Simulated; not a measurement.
# Magnetic order in a calculation of NiSe

NiSe (space group P6₃/mmc, No. 194). Collinear spins, PBEsol+U. Red arrows stand for moments up, blue ones for moments down; the arrows' direction in space is only a way to draw them. Other atoms are drawn small. Thin lines mark a cell that repeats in the calculation.

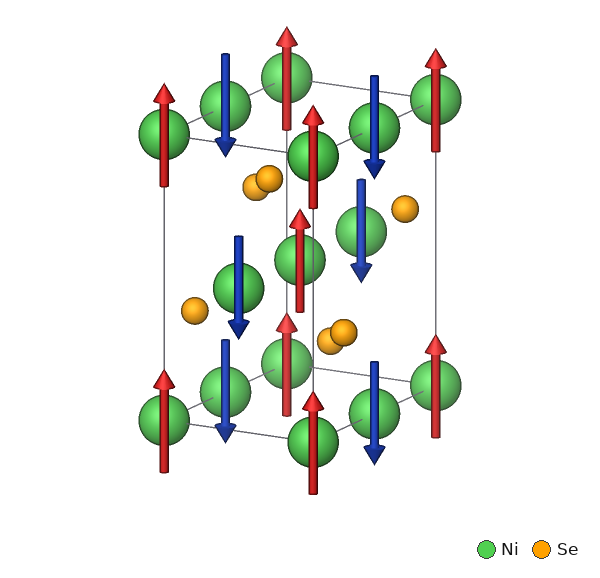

The Ni atoms carry 1.01 μB each, as the program attributes them to the atoms. Counted once each, as many moments point up as down, so the order is antiferromagnetic; the picture shows some atoms more than once. Seen from any one Ni atom, both Ni at 2.68 Å are antiparallel; of the 6 Ni at 3.66 Å, 2 are parallel and 4 antiparallel; of the 12 Ni at 4.54 Å, 8 are parallel and 4 antiparallel. One run doesn't tell whether another order has a lower energy.

Measured cost: 34 s on 2 threads of Arm Neoverse V1, shared host (SCF, PBEsol+U, spin-polarised, NiSe, 8 atoms, k-mesh 8×4×4, cutoff 420 eV).
